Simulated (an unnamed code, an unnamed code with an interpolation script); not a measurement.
**G0W0 band structure of Ga2O3 (C2/m)**

Wanted: quasiparticle gap and band widths of Ga2O3 (C2/m) over the whole zone.

Method: LDA, Wannier functions and G0W0, plane waves, PAW, in the unnamed code.

**Experimental background.**

- Gap 4.6 eV: optical gap, direct-transition analysis, x = 0.0; diffuse reflectance, Tauc plot; 300 K; powder (solid-state synthesised powder, 1400 C in air) (“Photoelectric Studies as the Key to Understanding the Nonradiative Processes in Chromium Activated NIR Materials”, 2024, pmc:11328124).

- Gap 4.88 eV: optical direct gap from Tauc plot; optical transmission, Tauc plot; film (as-deposited 50 nm PLD film, (-201) oriented) on c-plane sapphire (“beta-phase (AlxGa1-x)2O3 thin film with Al composition more than 70%”, 2020, arxiv:2005.05799).

- Gap 4.5 eV: optical absorption edge from ellipsometry; spectroscopic ellipsometry; film (oxidised 75 nm GaSe layer, annealed at 800 C in oxygen) on Al2O3 (“Thin Ga2O3 Layers by Thermal Oxidation of van der Waals GaSe Nanostructures for Ultraviolet Photon Sensing”, 2024, pmc:11320379).

- Gap 5.01 eV: direct optical gap from Tauc plot, as-grown; optical transmittance, Tauc extrapolation; film (RF-sputtered film deposited at room temperature, 120 nm, not annealed, poorer crystallinity) on 4H-SiC (“Influence of Annealing Atmosphere on the Characteristics of Ga2O3/4H-SiC n-n Heterojunction Diodes”, 2020, pmc:7013600).

- Gap 5.135 eV: direct optical gap from Tauc plot, annealed film; UV-Vis absorption, Tauc plot; 300 K; film (RF sputtered on (0001) sapphire, annealed in air at 800 C, about 123 nm thick) (“High-Performance Deep Ultraviolet Photodetector Based on NiO/β-Ga2O3 Heterojunction”, 2020, pmc:7036083).

This is a selection; 6 further reports are not listed.

## Step 1: Starting point

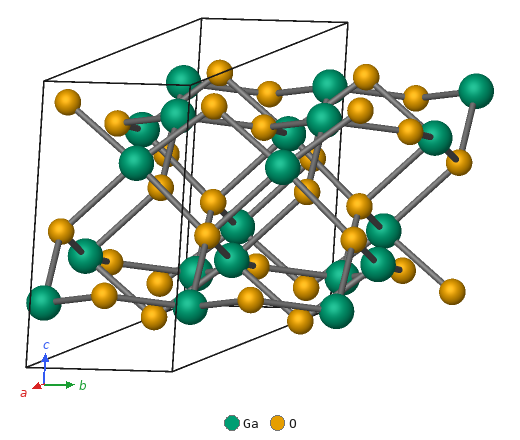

Start, viewed slightly off an axis; gallium teal, oxygen orange. 1×2×1 cells are drawn. This picture shows the conventional cell, with its axes. Some periodic images of atoms are drawn too.

The cell and positions come from the Crystallography Open Database and are kept as given unless a step says otherwise.

## Step 2: LDA bands

The cheap functional maps the bands first; the places of the edges decide which points the dearer methods must see.

This step: DFT, LDA, plane waves, PAW; PAW set soft_1.

Contents of input.yaml:

```yaml
crystal:
  lattice:
    - [6.107, -1.51855, 0.0]
    - [6.107, 1.51855, 0.0]
    - [-1.3859889, 0.0, 5.63000874]
  atoms:
    - { symbol: Ga, position: [0.0905, 0.0905, 0.7946] }
    - { symbol: Ga, position: [0.9095, 0.9095, 0.2054] }
    - { symbol: Ga, position: [0.65866, 0.65866, 0.31402] }
    - { symbol: Ga, position: [0.34134, 0.34134, 0.68598] }
    - { symbol: O, position: [0.1645, 0.1645, 0.1098] }
    - { symbol: O, position: [0.8355, 0.8355, 0.8902] }
    - { symbol: O, position: [0.1733, 0.1733, 0.5632] }
    - { symbol: O, position: [0.8267, 0.8267, 0.4368] }
    - { symbol: O, position: [0.4959, 0.4959, 0.2566] }
    - { symbol: O, position: [0.5041, 0.5041, 0.7434] }
kpoints:
  mp_grid: { grid: [4, 4, 2] }
  band_path:
    path:
      - [[0.0, 0.0, 0.0], [-0.2663944, 0.2663944, 0.0]]
      - [[-0.7336056, -0.2663944, 0.0], [-0.5, -0.5, 0.0], [0.0, 0.0, 0.0], [-0.5, -0.5, 0.5], [-0.74186107, -0.25813893, 0.5]]
      - [[-0.25813893, 0.25813893, 0.5], [0.0, 0.0, 0.5], [0.0, 0.0, 0.0]]
      - [[-0.5, 0.0, 0.5], [0.0, 0.0, 0.0], [-0.5, 0.0, 0.0]]
    npoints: 10
hamiltonian:
  xc: lda
  pseudopotentials: { kind: paw, paw: { folder: soft_1 }, xc_functional: pbe }
scf:
  occupations: { method: fermi_dirac, width: 0.02 }
  n_extra_bands: 55
output:
  eigenvalues: true
  fatbands: true
  write_density: true
  write_potential: true
  elf: true
  volumetric_format: npy
```

Run with:

```sh
> dft run input.yaml --threads 3 --pin off --max-ram 92160MiB --backend cuda --events-out ev --progress --plain --runs-dir out --devices 1 --max-vram 13GiB
```

Numbers of over 12 decimals in the logs are rounded to 6 here.

What it wrote:

```text
basis.fft_grid_basis auto: the FFT boxes are laid along the combinations [[1, -1, 0], [0, 1, 0], [0, 0, 1]] of the cell's own vectors, 3.037, 6.293 and 5.798 Å long. The dense box has 24×45×40 points. Along the cell's own vectors, as sized, it would have 45×45×40, 1.88 times as many. Of the 4 symmetry operations that the crystal satisfies within crystal.symmetry.tolerance (time reversal apart; of a slab, those that k [...]
scf.n_extra_bands = 55 over 44 filled bands (N_el = 88.0): the run solves 99 bands
GPUs: using 1 of 1 available (devices: 1).
Engine: dft, x86_64-unknown-linux-gnu
Pseudopotentials: kind: paw
Pseudopotential: Ga, paw, valence charge 13, recommended cutoff 420 eV (normal), soft_1/Ga.paw
Pseudopotential: O, paw, valence charge 6, recommended cutoff 420 eV (normal), soft_1/O.paw
Functional definition: SPW92
  exchange = slater_x
  correlation = pw_c
device memory: the entry about to start is reckoned to put 4.5 GiB on a device that reports 56.5 GiB free (of which the cap on the GPU budget leaves the run 13.0 GiB)
GPU FFT provider: cuFFT
GPU libraries: cuBLAS 13.8.2, cuFFT 12.4.0, cuSOLVER 12.3.4
Crystal: 10 atoms, lattice volume = 104.423 Å³
Basis set: ecut = 420 eV, 2037 PW (Γ), FFT grids on a1−a2, a2, a3
Bands: 99, of which v1, the nominal top of the filled ones, is band 44 counted from 1 (43 counted from 0)
Symmetry: 4 space group operations
Space group: C2/m (ITA 12), of the structure as read, at distance tolerance 4.7e-5 Å
k-points: 14 of 32
Non-local potential: Ga, projectors of the file, l = 0: 2, l = 1: 2, l = 2: 3, l = 3: 1
Non-local potential: O, projectors of the file, l = 0: 2, l = 1: 2, l = 2: 1
PAW form: soft (Blöchl's): semilocal exchange-correlation on the pseudo side does not see the compensation charge
PAW frozen core: Ga, regenerated for the run's functional, and the local potential with it (the file was generated under x = pbe(κ = 0.804, μ = 0.219515), c = pbe(β = 0.066725))
PAW frozen core: O, regenerated for the run's functional, and the local potential with it (the file was generated under x = pbe(κ = 0.804, μ = 0.219515), c = pbe(β = 0.066725))
PAW one-centre angular grid: Ga, 590 points (default); XC on 64 Gauss nodes
PAW one-centre angular grid: O, 110 points (default); XC on 64 Gauss nodes
Initial density: superposition of atomic densities (chi_scale 0.1, normalization cell, long waves kept (reshape's long-wave potential 0.03 eV rms))
Initial wavefunctions: pseudopotential atomic-orbital guess
GPU buffer pool allocated for 43200 grid points (all kernels)
GPU transforms: local potential and band sums: pruned to the plane-wave sphere, on 24×45×40
Functional: x = slater, c = lda
SCF iter   1: F=—  HF=-18166.237450 eV  |F-HF|=—  |Δ(HF+E_count)|=         —  Δρ=1.15e-1  dr2=6.43e0  ethr=3.10e-3  ⟨swp⟩=5.6  Hψ=6323  notcnv=0  defer=410
preconditioner: auto → Resta (q_TF=auto, 2.652 Å⁻¹)  ε∞=2.2  [insulator: Δε(μ)=2.801 eV  Ē_g=31.246 eV  σ=0.020 eV  W_gap=1.00  n_scr=34 (ndim 8)  ℏωp=34.1 eV  f_vac=0.000  D(μ)=0.00/eV (n_scr^D=0)  ε∞_Penn≈2.2]
SCF iter   2: F=—  HF=-18164.484865 eV  |F-HF|=—  |Δ(HF+E_count)|=    1.75e0  Δρ=4.77e-2  dr2=1.32e0  ethr=3.10e-3  ⟨swp⟩=2.0  Hψ=2210  notcnv=0  defer=681
SCF iter   3: F=—  HF=-18163.985630 eV  |F-HF|=—  |Δ(HF+E_count)|=   4.99e-1  Δρ=1.47e-2  dr2=1.34e-1  ethr=1.50e-3  ⟨swp⟩=2.0  Hψ=1326  notcnv=0  defer=681
SCF iter   4: F=—  HF=-18163.873911 eV  |F-HF|=—  |Δ(HF+E_count)|=   1.12e-1  Δρ=3.74e-3  dr2=8.25e-3  ethr=1.52e-4  ⟨swp⟩=2.0  Hψ=1838  notcnv=0  defer=681
SCF iter   5: F=—  HF=-18163.879866 eV  |F-HF|=—  |Δ(HF+E_count)|=   5.96e-3  Δρ=5.88e-4  dr2=2.25e-4  ethr=9.37e-6  ⟨swp⟩=2.0  Hψ=1334  notcnv=0  defer=681
SCF iter   6: F=—  HF=-18163.879706 eV  |F-HF|=—  |Δ(HF+E_count)|=   1.60e-4  Δρ=2.23e-4  dr2=3.02e-5  ethr=2.56e-7  ⟨swp⟩=2.0  Hψ=1306  notcnv=0  defer=681
SCF iter   7: F=—  HF=-18163.879888 eV  |F-HF|=—  |Δ(HF+E_count)|=   1.82e-4  Δρ=5.54e-5  dr2=2.31e-6  ethr=3.43e-8  ⟨swp⟩=2.1  Hψ=1600  notcnv=0  defer=681
SCF iter   8: F=—  HF=-18163.879891 eV  |F-HF|=—  |Δ(HF+E_count)|=   3.48e-6  Δρ=1.18e-5  dr2=1.08e-7  ethr=2.63e-9  ⟨swp⟩=2.0  Hψ=1298  notcnv=0  defer=681
SCF iter   9: F=-18163.879891 eV  HF=-18163.879891 eV  |F-HF|=1.72e-9  |Δ(HF+E_count)|=   2.00e-8  Δρ=2.17e-6  dr2=4.69e-9  ethr=1.14e-10  ⟨swp⟩=10.9  Hψ=8311  notcnv=0
SCF 1 converged in 9 iterations: F = -18163.879891 eV  dr2 = 4.69e-9
[...]
device memory: the entry about to start is reckoned to put 3.7 GiB on a device that reports 52.2 GiB free (of which the cap on the GPU budget leaves the run 13.0 GiB)
NSCF: frozen V_eff on 94 k-points
SCF converged after 9 iterations
Free energy (F): -18163.879891 eV
Harris-Foulkes:  -18163.879891 eV  (|F-HF|=1.72e-9)
Internal energy: -18163.879891 eV  (E = F + TS)
E sigma→0 (E₀):  -18163.879891 eV
Fermi energy:    8.974358 eV
--- Per-component energies (eV) ---
  E_band       = -128.863892
  E_kinetic    = 1458.435823
  E_local      = -6984.059653  (includes V_loc(G=0)·N_el)
  E_nonlocal   = -13.869061
  E_hartree    = 4073.566834
  E_xc         = -668.954528
  E_vxc        = -762.700304  (∫ρ·V_xc dr)
  E_paw        = -8611.724868  (= ΣΔE_a)
  E_vpaw       = -1973.806719  (= ΣTr[D̂ρ^β])
  E_aug_tail   = 0.003696  (compensation charges beyond the density's cutoff)
  E_ewald      = -7424.773588
  E_core_change = 7.495454  (= ΣΔE_core)
  E_smearing   = -0.000000  (= −TS)
  E_closure    = -0.000000  (closes the sum)
  Σ components = -18163.879891   (vs F -18163.879891, Δ=0.00e0)
--- Band table (eV; the first three rows and the last of 14) ---
  k-point 0: bands = [... 40 lower, 7.1371, 7.3205, 7.5129, 7.7838, 10.1338, 13.3619, 14.3482, 14.4200, ... 51 higher]
  k-point 1: bands = [... 40 lower, 7.1343, 7.1667, 7.2931, 7.4994, 12.4936, 12.6107, 14.4007, 14.8514, ... 51 higher]
  k-point 2: bands = [... 40 lower, 6.7333, 7.0498, 7.2712, 7.7601, 12.4522, 13.9540, 14.6110, 15.6281, ... 51 higher]
  k-point 13: bands = [... 40 lower, 7.1496, 7.1868, 7.1986, 7.7993, 12.8983, 13.0136, 13.9472, 14.2105, ... 51 higher]
```

The job ended after 9.4 s (1 × NVIDIA H100 80GB HBM3 (shared by 6 runs) with 3 threads of AMD EPYC 7R13 (Zen 3), shared host; peak memory 0.99 GiB; 18 s of CPU time).

This step gave:

* filled bands: 44
* gap: 2.319 eV
* valence top at: k = (-0.548, -0.452, 0.500)
* conduction bottom at: Γ
* least direct gap: 2.350 eV

The gap is indirect, with the least direct gap 0.03 eV higher.

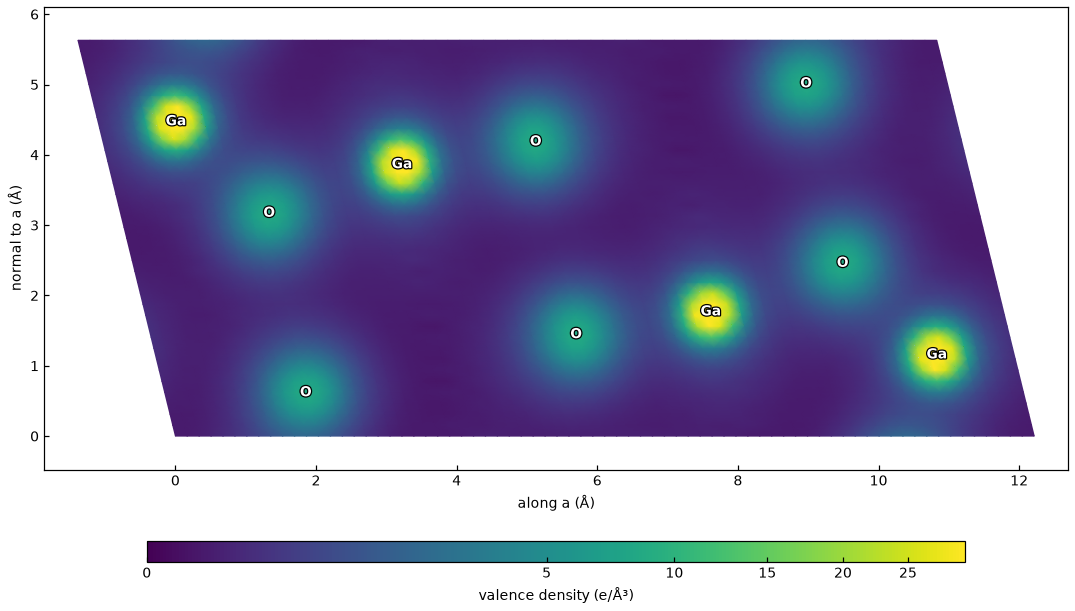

Valence density in the ac plane of the conventional cell at fractional y = 0.000, with atoms of Ga and O within 0.2 Å of it. It is the smooth field of the valence electrons, not physical close to the nuclei. The colour scale is stretched toward low values.

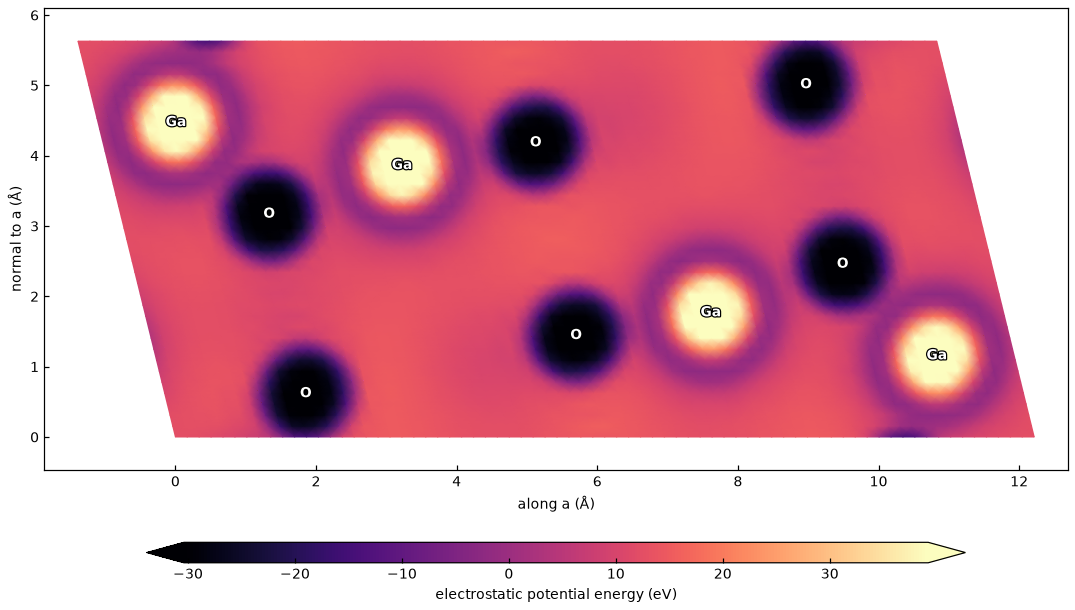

Electrostatic potential energy in the ac plane of the conventional cell at fractional y = 0.000, with atoms of Ga and O within 0.2 Å of it. With pseudopotentials it is smooth inside the atoms' cores, unlike the true potential.

## Step 3: Wannier functions (Ga:4s Ga:4p O:2p) on 8×8×4

Localised functions give a small Hamiltonian that interpolates between mesh points at no cost.

This step: maximally localised Wannier functions, LDA, plane waves, PAW; PAW set soft_1.

input.yaml, the sections that differ from step 2:

```yaml
kpoints:
  mp_grid: { grid: [4, 4, 2] }
scf:
  occupations: { method: fixed }
  n_extra_bands: 55
output:
  wannier:
    kmesh: [8, 8, 4]
    projections:
      - { species: Ga, l: s, shell: 4 }
      - { species: Ga, l: p, shell: 4 }
      - { species: O, l: p, shell: 2 }
    minimise: true
    write_hr: true
    seedname: w
    conv_tol: 1.0e-06
    max_iter: 20000
    stability_check: false
    disentanglement:
      window: [0.52, 24.54]
      frozen_window: [0.52, 14.13]
      conv_tol: 1.0e-08
# crystal, hamiltonian: as in step 2
```

What it wrote:

```text
[...]
GPUs: using 1 of 1 available (devices: 1).
[...]
GPU FFT provider: cuFFT
GPU libraries: cuBLAS 13.8.2, cuFFT 12.4.0, cuSOLVER 12.3.4
Crystal: 10 atoms, lattice volume = 104.423 Å³
Basis set: ecut = 420 eV, 2037 PW (Γ), FFT grids on a1−a2, a2, a3
Bands: 99, of which v1, the nominal top of the filled ones, is band 44 counted from 1 (43 counted from 0)
Symmetry: 4 space group operations
[...]
k-points: 14 of 32
[...]
GPU buffer pool allocated for 43200 grid points (all kernels)
[...]
SCF iter   1: F=—  HF=-18166.237449 eV  |F-HF|=—  |Δ(HF+E_count)|=         —  Δρ=1.15e-1  dr2=6.43e0  ethr=3.10e-3  ⟨swp⟩=4.9  Hψ=4542  notcnv=0  defer=733
[...]
SCF iter  10: F=-18163.879891 eV  HF=-18163.879891 eV  |F-HF|=3.19e-9  |Δ(HF+E_count)|=   1.81e-7  Δρ=3.48e-6  dr2=7.67e-9  ethr=1.14e-10  ⟨swp⟩=12.9  Hψ=10519  notcnv=0
SCF 1 converged in 10 iterations: F = -18163.879891 eV  dr2 = 7.67e-9
[...]
NSCF: frozen V_eff on 14 k-points
the band table was solved once the SCF had ended and its energy, with any forces and stress, was formed, with the checks that follow a solve (4956 applications of the Hamiltonian). They found nothing against the state; the energy, forces and stress were not computed again (output.eigenvalues in the input reference)
[...]
the Wannier pass solved 80 of the 256 points of its mesh, and has the states at the others by symmetry: states obtained by the crystal's operations at points that were solved too leave a residual of 2.64e-13 eV (read by the count's bands and the next), within 1.67e-5 eV
SCF converged after 10 iterations
Free energy (F): -18163.879891 eV
[...]
Internal energy: -18163.879891 eV  (E = F + TS)
E sigma→0 (E₀):  -18163.879891 eV
Fermi energy:    7.799351 eV
[...]
--- Band table (eV; the first three rows and the last of 14) ---
  k-point 0: bands = [... 40 lower, 7.1371, 7.3205, 7.5129, 7.7838, 10.1338, 13.3619, 14.3482, 14.4200, ... 51 higher]
  k-point 1: bands = [... 40 lower, 7.1343, 7.1667, 7.2931, 7.4994, 12.4936, 12.6107, 14.4007, 14.8514, ... 51 higher]
  k-point 2: bands = [... 40 lower, 6.7333, 7.0498, 7.2712, 7.7601, 12.4522, 13.9540, 14.6110, 15.6281, ... 51 higher]
  k-point 13: bands = [... 40 lower, 7.1496, 7.1868, 7.1986, 7.7994, 12.8983, 13.0136, 13.9472, 14.2105, ... 51 higher]
Wannier search: line search 1 of at most 20000: gauge-dependent spread (as the search counts it) 14.1488509 Å², largest recent change 1.9e0 Å² against conv_tol 1.0e-6 Å², 0 stops escaped
[...]
```

Elapsed: 29 s, on 1 × NVIDIA H100 80GB HBM3 (shared by 6 runs) with 3 threads; peak memory 1.5 GiB.

Numbers from this step:

| Quantity | Value |
| --- | --- |
| gauge-invariant spread | 38.93 Å² |
| diagonal spread | 0.09636 Å² |
| off-diagonal spread | 5.668 Å² |
| total spread | 44.70 Å² |
| least projectability | 0.3174 |
| localisation steps | 163 |
| disentanglement steps | 336 |
| r.m.s. interpolation error | 6.13e-4 eV |
| r.m.s. error near the gap | 7.24e-4 eV |

Near the gap the model misses directly solved bands by 0.7 meV r.m.s. and by 13 meV at most in the window tested. This tests the starting bands, not the corrections carried with them.

Wannier functions, by row:

```
function   x (Å)  y (Å)  z (Å)  spread (Å²)  nearest atom  distance (Å)
       1  -0.729      0  5.037        1.775           Ga1         0.924
       2   11.56      0  0.593        1.775           Ga2         0.924
       3   7.283      0  2.365        1.681           Ga3          0.68
       4   3.545      0  3.265        1.681           Ga4          0.68
       5  -0.266      0  3.596        1.718           Ga1         0.918
       6    0.71      0  4.632        1.821           Ga1         0.724
       7   0.427      0  4.576        2.615           Ga1         0.435
       8   11.09      0  2.034        1.718           Ga2         0.918
       9   10.12      0  0.998        1.821           Ga2         0.724
      10    10.4      0  1.054        2.615           Ga2         0.435
      11   7.229      0  1.042         1.81           Ga3          0.82
      12   8.303      0  1.546        1.819           Ga3         0.728
      13   7.391      0  1.796        2.575           Ga3          0.22
      14   3.599      0  4.588         1.81           Ga4          0.82
      15   2.525      0  4.084        1.819           Ga4         0.728
      16   3.437      0  3.835        2.575           Ga4          0.22
      17   1.828      0    0.6        0.802            O5         0.035
      18   1.902      0  0.621         0.68            O5         0.045
      19   1.843      0  0.623        0.677            O5         0.014
      20       9      0   5.03        0.802            O6         0.035
      21   8.926      0  5.009         0.68            O6         0.045
      22   8.985      0  5.007        0.677            O6         0.014
      23   1.323      0  3.167         0.73            O7         0.014
      24   1.342      0  3.183        0.751            O7         0.014
      25   1.346      0  3.181        0.683            O7         0.014
      26   9.505      0  2.463         0.73            O8         0.014
      27   9.486      0  2.447        0.751            O8         0.014
      28   9.482      0  2.449        0.683            O8         0.014
      29   5.698      0   1.46        0.687            O9         0.016
      30   5.715      0  1.437        0.764            O9         0.016
      31   5.664      0  1.432        0.761            O9         0.039
      32    5.13      0   4.17        0.687           O10         0.016
      33   5.113      0  4.193        0.764           O10         0.016
      34   5.164      0  4.198        0.761           O10         0.039
```

Frozen up to 6.32 eV; above it the model need not follow the bands. The electronic bands at the labelled points (eV, zero at the valence-band top):

```
     point  band 41  band 42  band 43  band 44  band 45  band 46  band 47  band 48
         Γ    -0.68    -0.49    -0.30    -0.03     2.32     5.55     6.56     6.68
         C    -0.88    -0.78    -0.50    -0.13     5.59     6.32     6.86     6.98
jump to C2    -0.88    -0.78    -0.50    -0.13     5.59     6.32     6.86     6.98
        Y2    -0.69    -0.69    -0.44    -0.17     4.46     4.72     5.61     6.47
         Γ    -0.68    -0.49    -0.30    -0.03     2.32     5.55     6.56     6.68
        M2    -0.67    -0.63    -0.62    -0.02     5.08     5.20     6.13     6.44
         D    -1.17    -0.92    -0.89    -0.65     6.83     6.93     7.53     7.92
jump to D2    -1.17    -0.92    -0.89    -0.65     6.83     6.93     7.53     7.92
         A    -0.68    -0.65    -0.52    -0.32     4.68     4.80     6.61     7.23
         Γ    -0.68    -0.49    -0.30    -0.03     2.32     5.55     6.56     6.68
jump to L2    -1.15    -1.08    -0.77    -0.67     6.82     6.84     7.72     7.87
         Γ    -0.68    -0.49    -0.30    -0.03     2.32     5.55     6.56     6.68
        V2    -0.79    -0.75    -0.48    -0.13     5.46     6.40     7.15     7.37
```

The same for Kohn-Sham, solved directly:

```
point  band 41  band 42  band 43  band 44  band 45  band 46  band 47  band 48
    Γ    -0.68    -0.49    -0.30    -0.03     2.32     5.55     6.53     6.61
    C    -0.87    -0.78    -0.50    -0.13     5.59     6.31     6.80     6.93
   C2    -0.87    -0.78    -0.50    -0.13     5.59     6.31     6.80     6.93
   Y2    -0.69    -0.69    -0.44    -0.17     4.46     4.72     5.61     6.44
    Γ    -0.68    -0.49    -0.30    -0.03     2.32     5.55     6.53     6.61
   M2    -0.67    -0.63    -0.62    -0.02     5.08     5.20     6.13     6.40
    D    -1.17    -0.92    -0.89    -0.65     6.76     6.83     7.50     7.90
   D2    -1.17    -0.92    -0.89    -0.65     6.76     6.83     7.50     7.90
    A    -0.68    -0.65    -0.52    -0.32     4.68     4.80     6.59     7.04
    Γ    -0.68    -0.49    -0.30    -0.03     2.32     5.55     6.53     6.61
   L2    -1.15    -1.08    -0.77    -0.67     6.74     6.77     7.67     7.86
    Γ    -0.68    -0.49    -0.30    -0.03     2.32     5.55     6.53     6.61
   V2    -0.79    -0.75    -0.48    -0.13     5.46     6.37     7.08     7.30
```

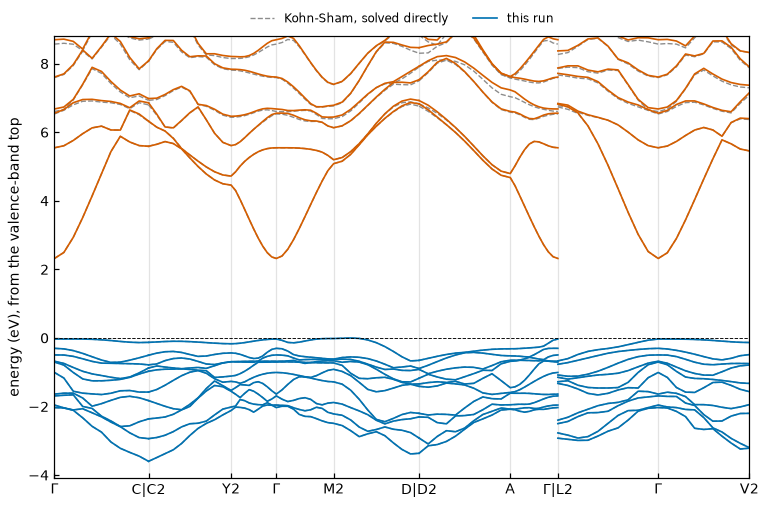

Electronic bands along the path; lines of filled and empty bands in two colours; dashed: Kohn-Sham, solved directly.

[end of part 1 of 2]

[Paths, hosts, dates, memory and timing lines, banners, echoed tables and standing remarks are left out of the program output.]

[Logs are printed without paths, hosts, clocks, repeated set-up lines and the standing remarks that a program may print on its own settings, such as how far it seeks lower states.]

[Runs of the session that timed out or met a known fault of the program may be left out.]

[Hosts, paths, dates, database ids (printed as entryN), source tags and the programs' standing remarks are cut or masked in the printed files.]
